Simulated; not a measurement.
# Quasi-harmonic thermodynamics of Ge (Germanium, Fd-3m), part 2 of 3

How much does Germanium expand with temperature?

What experiment has found for this phase:
- volume expansion coefficient 16.2 1e-6/K, heat capacity C_P per formula unit 23.3 J/mol/K and bulk modulus 78 GPa near room temperature (given in “High-Throughput Prediction of Finite-Temperature Properties using the Quasi-Harmonic Approximation”, 2016, arXiv:1603.06924)

DFT PBEsol, scalar-relativistic, plane waves, PAW (the session's first sound run).

So far. Step 2 (A first coarse run): The start is under 0.72 GPa at this level and looks like a metal on this mesh. Step 4 (Tight relaxation): The residual pressure is 0.0019 GPa, small enough for phonons.

## Step 5: The quasi-harmonic study, functional PBEsol

The study relaxes the crystal at several strains, solves the phonons on some of them and minimises the free energy at each temperature (static energy, vibrations, the electrons in a metal, and PV under a set pressure); the q-mesh sets how far the force constants reach.

File input.yaml:

```yaml
crystal:
  lattice:
    - [0.0, 2.8378823604, 2.8378823604]
    - [2.8378823604, 0.0, 2.8378823604]
    - [2.8378823604, 2.8378823604, 0.0]
  atoms:
    - { symbol: Ge, position: [0.0, 0.0, 0.0] }
    - { symbol: Ge, position: [0.25, 0.25, 0.25] }
kpoints:
  mp_grid: { grid: [16, 16, 16] }
hamiltonian:
  xc: pbesol
scf:
  occupations: { method: methfessel_paxton, width: 0.2 }
  lower_state_search: "off"
output:
  eigenvalues: true
phonons:
  method: dfpt
  qmesh: [4, 4, 4]
  temperatures: { t_max: 1200.0, t_step: 50 }
  thermal_expansion: {}
```

Started as:

```sh
$ dft run input.yaml --threads 8 --pin off --max-ram 16384MiB --backend cpu --events-out ev --progress --plain --runs-dir out
```

Numbers of over 12 decimals in the logs are rounded to 6 here.

What it wrote:

```text
[...]
Crystal: 2 atoms, lattice volume = 45.710 Å³
Basis set: ecut = 487.2 eV, 1139 PW (Γ), exchange–correlation on 60×60×60 points (8 copies of the dense FFT grid, shifted against one another)
Bands: 18, of which v1, the nominal top of the filled ones, is band 14 counted from 1 (13 counted from 0)
Symmetry: 48 space group operations
[...]
k-points: 145 of 4096
[...]
SCF iter   1: F=—  HF=-8506.997147 eV  |F-HF|=—  |Δ(HF+E_count)|=         —  Δρ=2.66e-3  dr2=3.93e-3  ethr=1.77e-3  ⟨swp⟩=5.0  Hψ=11439  notcnv=0
[...]
SCF iter   9: F=-8506.995783 eV  HF=-8506.995783 eV  |F-HF|=2.55e-11  |Δ(HF+E_count)|=   3.91e-9  S|Δr|=    0.00e0  Δρ=2.61e-7  dr2=1.27e-11  ethr=1.00e-12  ⟨swp⟩=4.0  Hψ=13941  notcnv=0
SCF 1 converged in 9 iterations: F = -8506.995783 eV  dr2 = 1.27e-11
[...]
relax step   1: F+E_penalty+E_count = -8506.99578332 eV  Δ(F+E_penalty+E_count) = +0.000e0 eV  max|allowed force component| = 9.252e-18 eV/Å  Δτ_max = 0.0000 Å  (9 SCF iters, accepted)
SCF converged after 9 iterations
[...]
Free energy (F): -8506.995783 eV
[...]
Internal energy: -8506.995918 eV  (E = F + TS)
E sigma→0 (E₀):  -8506.995817 eV
Entropy (-TS):   0.000134 eV (0.067 meV/atom)
Fermi energy:    8.333654 eV
[...]
--- Stress (GPa, compression-positive) ---
        0.003155      -0.000000      -0.000000
       -0.000000       0.003155      -0.000000
       -0.000000       0.000000       0.003155
  P = ⅓ Tr σ = 0.0032 GPa (0.032 kbar)
--- Band table (eV; the first three rows and the last of 145) ---
  k-point 0: bands = [... 10 lower, -4.4076, 8.2118, 8.3149, 8.3149, 8.3149, 10.8373, 10.8373, 10.8373]
  k-point 1: bands = [... 10 lower, -4.3601, 7.1366, 8.2172, 8.2172, 9.0663, 10.9673, 10.9673, 11.0325]
  k-point 2: bands = [... 10 lower, -4.2186, 5.9275, 7.9822, 7.9822, 9.2689, 11.2821, 11.2821, 11.7302]
  k-point 144: bands = [... 10 lower, -0.4530, -0.4530, 4.4235, 4.4235, 12.5581, 12.5581, 12.9413, 12.9413]
── thermal expansion: 3 new cells, 3 in all ──
thermal expansion: relaxation of cell 2
thermal expansion: relaxation of cell 3
── thermal expansion: 2 new cells, 5 in all ──
thermal expansion: relaxation of cell 4
thermal expansion: electrons of cell 4
thermal expansion: phonons of cell 4
thermal expansion: relaxation of cell 5
thermal expansion: electrons of cell 1
thermal expansion: electrons of cell 2
thermal expansion: electrons of cell 3
thermal expansion: electrons of cell 5
thermal expansion: phonons of cell 5
── thermal expansion: 5 new cells, 10 in all ──
thermal expansion: relaxation of cell 6
thermal expansion: relaxation of cell 7
thermal expansion: relaxation of cell 8
thermal expansion: relaxation of cell 9
thermal expansion: relaxation of cell 10
thermal expansion: electrons of cell 6
thermal expansion: electrons of cell 7
thermal expansion: electrons of cell 8
thermal expansion: electrons of cell 9
thermal expansion: electrons of cell 10
thermal expansion: phonons of cell 6
thermal expansion: phonons of cell 7
--- Relaxed structure (1 steps of the walk, 1 accepted, 0 SCFs on fresh bases) ---
  F+E_penalty+E_count = -8506.99578332 eV   max|allowed force component| = 9.252e-18 eV/Å
  atoms:
    - { symbol: Ge, position: [0.0, 0.0, 0.0] }
    - { symbol: Ge, position: [0.25, 0.25, 0.25] }
--- Thermal expansion: 10 cells in 3 rounds, 0 GPa ---
  no lower state was looked for at cell 4: scf.lower_state_search: off
  without vibrations: a 4.01350, b 4.01350, c 4.01350 Å, V 45.7146 Å³, B 67.32 GPa
  at 0 K: a 4.01879, b 4.01879, c 4.01879 Å, V 45.8955 Å³, B 66.34 GPa
  zero-point expansion: a +0.132, b +0.132, c +0.132, V +0.396 %
      T/K        a/Å        b/Å        c/Å       V/Å³ | expansion of a, b, c, V (1e-6/K)   | that of V in the mean from 25 °C | C_P, C_V (J/mol K of the cell) | B_T, B_S (GPa)
     0.00    4.01879    4.01879    4.01879    45.8955 |    0.00    0.00    0.00    0.00 |   11.39 |     0.000     0.000 |    66.34    66.34
   150.00    4.01981    4.01981    4.01981    45.9304 |    4.64    4.64    4.64   13.93 |   17.79 |    37.952    37.899 |    65.62    65.71
   298.15    4.02334    4.02334    4.02334    46.0518 |    6.75    6.75    6.75   20.24 |       - |    46.492    46.275 |    64.22    64.52
   400.00    4.02623    4.02623    4.02623    46.1510 |    7.29    7.29    7.29   21.88 |   21.15 |    48.191    47.855 |    63.21    63.65
   550.00    4.03080    4.03080    4.03080    46.3084 |    7.81    7.81    7.81   23.43 |   22.13 |    49.374    48.855 |    61.70    62.35
   700.00    4.03566    4.03566    4.03566    46.4758 |    8.22    8.22    8.22   24.65 |   22.91 |    50.043    49.327 |    60.17    61.05
   850.00    4.04075    4.04075    4.04075    46.6519 |    8.59    8.59    8.59   25.76 |   23.61 |    50.541    49.611 |    58.65    59.75
  1000.00    4.04607    4.04607    4.04607    46.8364 |    8.95    8.95    8.95   26.86 |   24.28 |    50.986    49.823 |    57.11    58.44
  1150.00    4.05162    4.05162    4.05162    47.0294 |    9.33    9.33    9.33   27.98 |   24.92 |    51.427    50.010 |    55.57    57.14
  1200.00    4.05352    4.05352    4.05352    47.0957 |    9.46    9.46    9.46   28.37 |   25.14 |    51.579    50.071 |    55.05    56.71
  the static fit leaves 0.001 meV an atom of the energies and, of the stresses, 0.001 GPa of each cell's largest along a strain (root mean squares over the cells), whose Pulay part it has at -0.023 GPa
  vibrations' free energy: its fit passes through its cells
  the electrons' free energy at temperature is in it; its fit leaves 0.0008 meV an atom at the most
  free energies summed between the sampled wave vectors
  estimated error of the fitted expansion in any direction: up to 0.039e-6/K, at 1200 K, with few degrees of freedom (an estimate, not a bound: it was exceeded on models of known expansion)
  by sums over the sampled wave vectors an expansion of the volume parts by up to 1.02e-6/K
  by a static energy of one degree less an expansion of the volume parts by up to 0.02e-6/K
  no band gap in 3 cells: 6, 7, 10, and one in the others
```

The job ended after 25 min (8 threads of Arm Neoverse V1, shared host; peak memory 8.6 GiB).

Numbers from this step:

```yaml
pressure: 0.003155 GPa
volume_expansion_coefficient_at_298_k: 20.24 1e-6/K
c_p_at_298_k: 23.25 J/mol-atom/K
entropy_at_298_k: 32.56 J/mol-atom/K
isothermal_bulk_modulus_at_298_k: 64.22 GPa
grueneisen_parameter_at_298_k: 0.7790
volume_at_298_k: 23.03 Å³/atom
principal_linear_expansion_coefficients_at_298_k: 6.747, 6.747, 6.747 1e-6/K
```

Strained cells of the study; zero-point energy where phonons were solved; the pressures are stresses at a fixed cutoff and can carry an offset from the finite basis. Expansion cells, by row:

```csv
cell,|a| (Å),|b| (Å),|c| (Å),V (Å³/atom),E - E_lowest (meV/atom),"pressure, compression positive (GPa)",gap (eV),zero-point energy (meV/atom)
1,4.013,4.013,4.013,22.86,0,-0.019,5.33e-15,-
2,4.045,4.045,4.045,23.41,2.669,-1.537,3.55e-15,-
3,3.982,3.982,3.982,22.32,2.807,1.678,0.114,-
4,4.014,4.014,4.014,22.86,0,-0.039,3.55e-15,34.17
5,4.034,4.034,4.034,23.21,1.094,-1.009,5.33e-15,33.6
6,4.049,4.049,4.049,23.46,3.202,-1.675,-,33.19
7,4.066,4.066,4.066,23.77,7.076,-2.417,-,32.7
8,3.974,3.974,3.974,22.19,4.33,2.114,0.1665,-
9,3.994,3.994,3.994,22.52,1.05,0.999,0.02959,-
10,4.093,4.093,4.093,24.23,15.57,-3.442,-,-
```

Quasi-harmonic; a, b, c are the run's own cell vectors. Expansion, by row:

| T (K) | a (Å) | b (Å) | c (Å) | alpha (deg) | beta (deg) | gamma (deg) | cell volume (Å³/cell) | alpha_a (1e-6/K) | alpha_b (1e-6/K) | alpha_c (1e-6/K) | alpha_V (1e-6/K) | C_P (J/mol-atom/K) | C_V (J/mol-atom/K) | S (J/mol-atom/K) | B_T (GPa) | B_S (GPa) | Grueneisen | extrapolation | fit error (1e-6/K) |
| --- | --- | --- | --- | --- | --- | --- | --- | --- | --- | --- | --- | --- | --- | --- | --- | --- | --- | --- | --- |
| 0 | 4.019 | 4.019 | 4.019 | 60 | 60 | 60 | 45.9 | 0 | 0 | 0 | 0 | 0 | 0 | 0 | 66.34 | 66.34 | - | 0 | 0 |
| 50 | 4.019 | 4.019 | 4.019 | 60 | 60 | 60 | 45.9 | 0.13 | 0.13 | 0.13 | 0.38 | 6.862 | 6.862 | 3.745 | 66.28 | 66.28 | 0.051 | 0 | 0 |
| 100 | 4.019 | 4.019 | 4.019 | 60 | 60 | 60 | 45.9 | 2.71 | 2.71 | 2.71 | 8.13 | 14.53 | 14.52 | 11 | 66.02 | 66.05 | 0.511 | 0 | 0 |
| 150 | 4.02 | 4.02 | 4.02 | 60 | 60 | 60 | 45.93 | 4.64 | 4.64 | 4.64 | 13.93 | 18.98 | 18.95 | 17.83 | 65.62 | 65.71 | 0.667 | 0 | 0 |
| 200 | 4.021 | 4.021 | 4.021 | 60 | 60 | 60 | 45.97 | 5.71 | 5.71 | 5.71 | 17.14 | 21.26 | 21.21 | 23.64 | 65.17 | 65.33 | 0.729 | 0 | 0 |
| 250 | 4.022 | 4.022 | 4.022 | 60 | 60 | 60 | 46.01 | 6.34 | 6.34 | 6.34 | 19.03 | 22.52 | 22.43 | 28.53 | 64.69 | 64.93 | 0.76 | 0 | 0.01 |
| 298.1 | 4.023 | 4.023 | 4.023 | 60 | 60 | 60 | 46.05 | 6.75 | 6.75 | 6.75 | 20.24 | 23.25 | 23.14 | 32.56 | 64.22 | 64.52 | 0.779 | 0 | 0.01 |
| 300 | 4.023 | 4.023 | 4.023 | 60 | 60 | 60 | 46.05 | 6.76 | 6.76 | 6.76 | 20.28 | 23.27 | 23.16 | 32.71 | 64.2 | 64.51 | 0.78 | 0 | 0.01 |
| 350 | 4.025 | 4.025 | 4.025 | 60 | 60 | 60 | 46.1 | 7.06 | 7.06 | 7.06 | 21.18 | 23.76 | 23.62 | 36.34 | 63.71 | 64.08 | 0.793 | 0 | 0.01 |
| 400 | 4.026 | 4.026 | 4.026 | 60 | 60 | 60 | 46.15 | 7.29 | 7.29 | 7.29 | 21.88 | 24.1 | 23.93 | 39.53 | 63.21 | 63.65 | 0.803 | 0 | 0.01 |
| 450 | 4.028 | 4.028 | 4.028 | 60 | 60 | 60 | 46.2 | 7.49 | 7.49 | 7.49 | 22.47 | 24.34 | 24.14 | 42.38 | 62.7 | 63.22 | 0.812 | 0 | 0.01 |
| 500 | 4.029 | 4.029 | 4.029 | 60 | 60 | 60 | 46.25 | 7.66 | 7.66 | 7.66 | 22.97 | 24.53 | 24.31 | 44.96 | 62.2 | 62.79 | 0.819 | 0 | 0.01 |
| 550 | 4.031 | 4.031 | 4.031 | 60 | 60 | 60 | 46.31 | 7.81 | 7.81 | 7.81 | 23.43 | 24.69 | 24.43 | 47.3 | 61.7 | 62.35 | 0.825 | 0 | 0.01 |
| 600 | 4.032 | 4.032 | 4.032 | 60 | 60 | 60 | 46.36 | 7.95 | 7.95 | 7.95 | 23.86 | 24.81 | 24.52 | 49.46 | 61.19 | 61.92 | 0.831 | 0 | 0.01 |
| 650 | 4.034 | 4.034 | 4.034 | 60 | 60 | 60 | 46.42 | 8.09 | 8.09 | 8.09 | 24.26 | 24.92 | 24.6 | 51.45 | 60.68 | 61.48 | 0.836 | 0 | 0.01 |
| 700 | 4.036 | 4.036 | 4.036 | 60 | 60 | 60 | 46.48 | 8.22 | 8.22 | 8.22 | 24.65 | 25.02 | 24.66 | 53.3 | 60.17 | 61.05 | 0.842 | 0 | 0.01 |
| 750 | 4.037 | 4.037 | 4.037 | 60 | 60 | 60 | 46.53 | 8.34 | 8.34 | 8.34 | 25.03 | 25.11 | 24.72 | 55.03 | 59.67 | 60.61 | 0.846 | 0 | 0.01 |
| 800 | 4.039 | 4.039 | 4.039 | 60 | 60 | 60 | 46.59 | 8.47 | 8.47 | 8.47 | 25.4 | 25.19 | 24.76 | 56.65 | 59.16 | 60.18 | 0.851 | 0 | 0.01 |
| 850 | 4.041 | 4.041 | 4.041 | 60 | 60 | 60 | 46.65 | 8.59 | 8.59 | 8.59 | 25.76 | 25.27 | 24.81 | 58.18 | 58.65 | 59.75 | 0.856 | 0 | 0.01 |
| 900 | 4.042 | 4.042 | 4.042 | 60 | 60 | 60 | 46.71 | 8.71 | 8.71 | 8.71 | 26.13 | 25.35 | 24.84 | 59.63 | 58.14 | 59.31 | 0.86 | 0 | 0.01 |
| 950 | 4.044 | 4.044 | 4.044 | 60 | 60 | 60 | 46.77 | 8.83 | 8.83 | 8.83 | 26.5 | 25.42 | 24.88 | 61 | 57.62 | 58.88 | 0.864 | 0 | 0.01 |
| 1000 | 4.046 | 4.046 | 4.046 | 60 | 60 | 60 | 46.84 | 8.95 | 8.95 | 8.95 | 26.86 | 25.49 | 24.91 | 62.31 | 57.11 | 58.44 | 0.869 | 0 | 0.01 |
| 1050 | 4.048 | 4.048 | 4.048 | 60 | 60 | 60 | 46.9 | 9.08 | 9.08 | 9.08 | 27.23 | 25.57 | 24.94 | 63.55 | 56.6 | 58.01 | 0.873 | 0 | 0.02 |
| 1100 | 4.05 | 4.05 | 4.05 | 60 | 60 | 60 | 46.96 | 9.2 | 9.2 | 9.2 | 27.61 | 25.64 | 24.97 | 64.74 | 56.08 | 57.58 | 0.877 | 0 | 0.02 |
| 1150 | 4.052 | 4.052 | 4.052 | 60 | 60 | 60 | 47.03 | 9.33 | 9.33 | 9.33 | 27.98 | 25.71 | 25 | 65.89 | 55.57 | 57.14 | 0.881 | 0 | 0.03 |
| 1200 | 4.054 | 4.054 | 4.054 | 60 | 60 | 60 | 47.1 | 9.46 | 9.46 | 9.46 | 28.37 | 25.79 | 25.04 | 66.98 | 55.05 | 56.71 | 0.885 | 0 | 0.04 |

Expansion coefficient against temperature; values in 1e-6/K:

```csv
temperature (K),volume,principal 1
0,0,0
100,8.13,2.71
200,17.1,5.71
298,20.2,6.75
350,21.2,7.06
450,22.5,7.49
550,23.4,7.81
600,23.9,7.95
700,24.6,8.22
800,25.4,8.47
900,26.1,8.71
1000,26.9,8.95
1100,27.6,9.2
1200,28.4,9.46
```

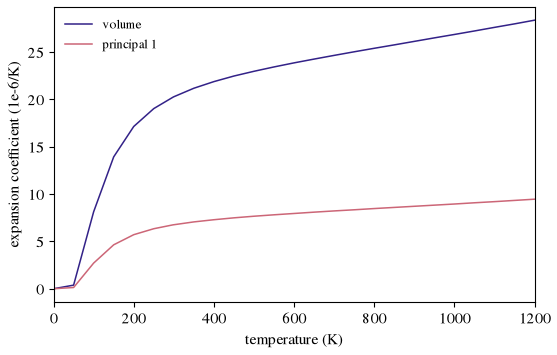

Expansion coefficient, plotted against temperature.

At 298 K the volume expansion is 20.2 × 10⁻⁶/K and B_T is 64.2 GPa. The program raised the cutoff to 487.2 eV by itself: with no cutoff typed, the study takes about 1.16 times the default for its relaxations and scales it with the volume for the phonons.

## Step 6: A new level, relaxed again

The functional, the potentials or the cutoff change, so the crystal is relaxed again at the new setting.

This step: DFT PBE+D3(BJ), scalar-relativistic, plane waves, PAW.

input.yaml, the sections that differ from step 5:

```yaml
hamiltonian:
  xc: pbe
  dispersion: d3bj
output:
  forces: true
  stress: true
  eigenvalues: true
relax:
  adjacent_minimum: "off"
  f_tol: 0.001
  max_steps: 60
  cell: { stress_tol: 0.01 }
# crystal, kpoints, scf: as in step 5
# phonons: removed
```

Total energies of two functionals don't compare.

What it wrote:

```text
[...]
Crystal: 2 atoms, lattice volume = 45.710 Å³
Basis set: ecut = 420 eV, 893 PW (Γ), exchange–correlation on 54×54×54 points (8 copies of the dense FFT grid, shifted against one another)
Bands: 18, of which v1, the nominal top of the filled ones, is band 14 counted from 1 (13 counted from 0)
Symmetry: 48 space group operations
[...]
k-points: 145 of 4096
[...]
SCF iter   1: F=—  HF=-8590.538552 eV  |F-HF|=—  |Δ(HF+E_count)|=         —  Δρ=1.44e-3  dr2=1.02e-3  ethr=1.77e-3  ⟨swp⟩=5.0  Hψ=11257  notcnv=0
[...]
SCF iter   5: F=-8590.538264 eV  HF=-8590.538264 eV  |F-HF|=9.39e-10  |Δ(HF+E_count)|=   1.76e-6  S|Δr|=    0.00e0  Δρ=9.36e-6  dr2=2.23e-8  ethr=3.57e-10  ⟨swp⟩=3.9  Hψ=13255  notcnv=0
SCF 1 converged in 5 iterations: F = -8590.538264 eV  dr2 = 2.23e-8
[...]
relax step   1: F+E_penalty+E_count = -8590.53826369 eV  Δ(F+E_penalty+E_count) = +0.000e0 eV  max|allowed force component| = 1.041e-17 eV/Å  Δτ_max = 0.0000 Å  P = +0.829 GPa  Ω = 45.710 Å³  (5 SCF iters, dr2 threshold 1.00e-7 eV, accepted)
Crystal: 2 atoms, lattice volume = 46.174 Å³
[...]
SCF iter   5: F=-8590.539619 eV  HF=-8590.539619 eV  |F-HF|=1.54e-7  |Δ(HF+E_count)|=   1.47e-7  S|Δr|=    0.00e0  Δρ=1.15e-5  dr2=4.64e-8  ethr=7.14e-10  ⟨swp⟩=5.0  Hψ=11811  notcnv=0
SCF 2 converged in 5 iterations: F = -8590.539619 eV  dr2 = 4.64e-8
relax step   2: F+E_penalty+E_count = -8590.53961887 eV  Δ(F+E_penalty+E_count) = -1.355e-3 eV  max|allowed force component| = 2.891e-17 eV/Å  Δτ_max = 0.0000 Å  P = +0.164 GPa  Ω = 46.174 Å³  energy of the carried Pulay correction = -7.456e-5 eV  (5 SCF iters, dr2 threshold 2.00e-7 eV, accepted)
Crystal: 2 atoms, lattice volume = 46.290 Å³
[...]
SCF iter   4: F=-8590.539662 eV  HF=-8590.539662 eV  |F-HF|=2.84e-8  |Δ(HF+E_count)|=   3.36e-7  S|Δr|=    0.00e0  Δρ=7.83e-6  dr2=1.55e-8  ethr=2.40e-10  ⟨swp⟩=3.0  Hψ=10842  notcnv=0
SCF 3 converged in 4 iterations: F = -8590.539662 eV  dr2 = 1.55e-8
relax step   3: F+E_penalty+E_count = -8590.53966166 eV  Δ(F+E_penalty+E_count) = -4.279e-5 eV  max|allowed force component| = 4.626e-17 eV/Å  Δτ_max = 0.0000 Å  P = +0.005 GPa  Ω = 46.290 Å³  energy of the carried Pulay correction = -9.305e-5 eV  (4 SCF iters, dr2 threshold 6.72e-8 eV, accepted)
[...]
SCF iter   9: F=-8590.539748 eV  HF=-8590.539748 eV  |F-HF|=0.00e0  |Δ(HF+E_count)|=  9.09e-12  S|Δr|=    0.00e0  Δρ=1.73e-8  dr2=2.90e-13  ethr=1.00e-12  ⟨swp⟩=3.0  Hψ=10457  notcnv=0
SCF 4 converged in 9 iterations: F = -8590.539748 eV  dr2 = 2.90e-13
relax step   4: F+E_penalty+E_count = -8590.53974849 eV  Δ(F+E_penalty+E_count) = -8.683e-5 eV  max|allowed force component| = 2.776e-17 eV/Å  Δτ_max = 0.0000 Å  P = +0.005 GPa  Ω = 46.290 Å³  stress off target by 5.24e-3 GPa  SCF on the basis re-selected at this cell (its energy is not comparable with the rows above)  (9 SCF iters)
[...]
SCF converged after 9 iterations
[...]
Free energy (F): -8590.539748 eV
[...]
Internal energy: -8590.539937 eV  (E = F + TS)
E sigma→0 (E₀):  -8590.539796 eV
Entropy (-TS):   0.000189 eV (0.094 meV/atom)
Fermi energy:    8.312448 eV
[...]
--- Stress (GPa, compression-positive) ---
        0.005243      -0.000000      -0.000000
       -0.000000       0.005243      -0.000000
       -0.000000      -0.000000       0.005243
  P = ⅓ Tr σ = 0.0052 GPa (0.052 kbar)
--- Band table (eV; the first three rows and the last of 145) ---
  k-point 0: bands = [... 10 lower, -4.3213, 8.1150, 8.2854, 8.2854, 8.2854, 10.8257, 10.8257, 10.8257]
  k-point 1: bands = [... 10 lower, -4.2745, 7.0875, 8.1902, 8.1902, 9.0021, 10.9528, 10.9528, 11.0194]
  k-point 2: bands = [... 10 lower, -4.1350, 5.8978, 7.9602, 7.9602, 9.2245, 11.2622, 11.2622, 11.7043]
  k-point 144: bands = [... 10 lower, -0.4273, -0.4273, 4.4871, 4.4871, 12.5181, 12.5181, 12.9855, 12.9855]
--- Relaxed structure (3 steps of the walk, 3 accepted, 1 SCFs on fresh bases) ---
[...]
cell:  # Å, volume = 46.2897 Å³
    - [0, 2.849824, 2.849824]
    - [2.849824, 0, 2.849824]
    - [2.849824, 2.849824, 0]
  atoms:
    - { symbol: Ge, position: [0, 0, 0] }
    - { symbol: Ge, position: [0.25, 0.25, 0.25] }
```

Wall time 4.1 s (8 threads); peak memory 0.47 GiB; 28 s of CPU time.

Relaxation path:

| step | energy less that of the first step (eV) | largest force component (eV/Å) | pressure (GPa) | volume (Å³) |
| --- | --- | --- | --- | --- |
| 1 | 0.0000 | 0.0000 | 0.83 | 45.71 |
| 2 | -0.0014 | 0.0000 | 0.16 | 46.17 |
| 3 | -0.0014 | 0.0000 | 0.00 | 46.29 |
| 4* | -0.0015 | 0.0000 | 0.01 | 46.29 |

Relaxation steps marked * repeat the geometry before them on a plane-wave basis chosen anew for their cell, so energy and pressure can jump there.

The run keeps the 48 symmetry operations that it works with, so distortions that break them were not tested.

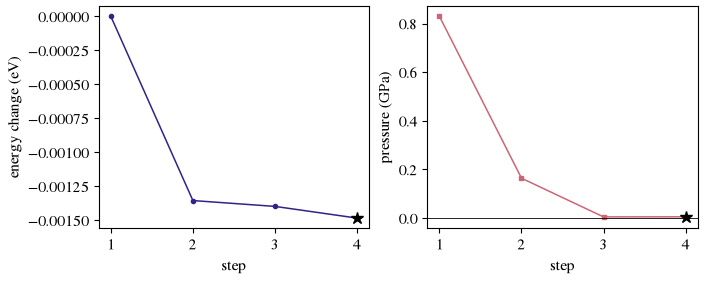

Energy and pressure along the relaxation. Stars mark steps on a basis chosen anew.

| conventional cell, symmetrised | before | after | change |
| --- | --- | --- | --- |
| a (Å) | 5.676 | 5.700 | +0.4 % |
| b (Å) | 5.676 | 5.700 | +0.4 % |
| c (Å) | 5.676 | 5.700 | +0.4 % |
| volume (Å³/atom) | 22.86 | 23.14 | +1.3 % |

Final coordinates:

```cif
data_structure
_symmetry_space_group_name_H-M 'P 1'
_symmetry_Int_Tables_number 1
_cell_length_a 4.0303
_cell_length_b 4.0303
_cell_length_c 4.0303
_cell_angle_alpha 60.000
_cell_angle_beta 60.000
_cell_angle_gamma 60.000
_cell_volume 46.29
loop_
_atom_site_label
_atom_site_type_symbol
_atom_site_fract_x
_atom_site_fract_y
_atom_site_fract_z
_atom_site_occupancy
Ge1 Ge 0.00000 0.00000 0.00000 1
Ge2 Ge 0.25000 0.25000 0.25000 1
```

This step gave:

```yaml
pressure: 0.005243 GPa
volume_per_atom: 23.14 Å³/atom
```

The residual pressure is 0.0052 GPa, small enough for phonons.

(Continued in part 3 of 3.)

[Logs are printed without paths, hosts, clocks, repeated set-up lines and the standing remarks that a program may print on its own settings, such as how far it seeks lower states.]

[Hosts, paths, dates, database ids (printed as entryN), source tags and the programs' standing remarks are cut or masked in the printed files.]

[A step with changed settings may run another functional than the one named; its input shows which.]

[Pressures of single members of a volume series are the stress at the run's cutoff; with an incomplete basis they can lie off −dE/dV of the same runs, and they are not shown converged.]
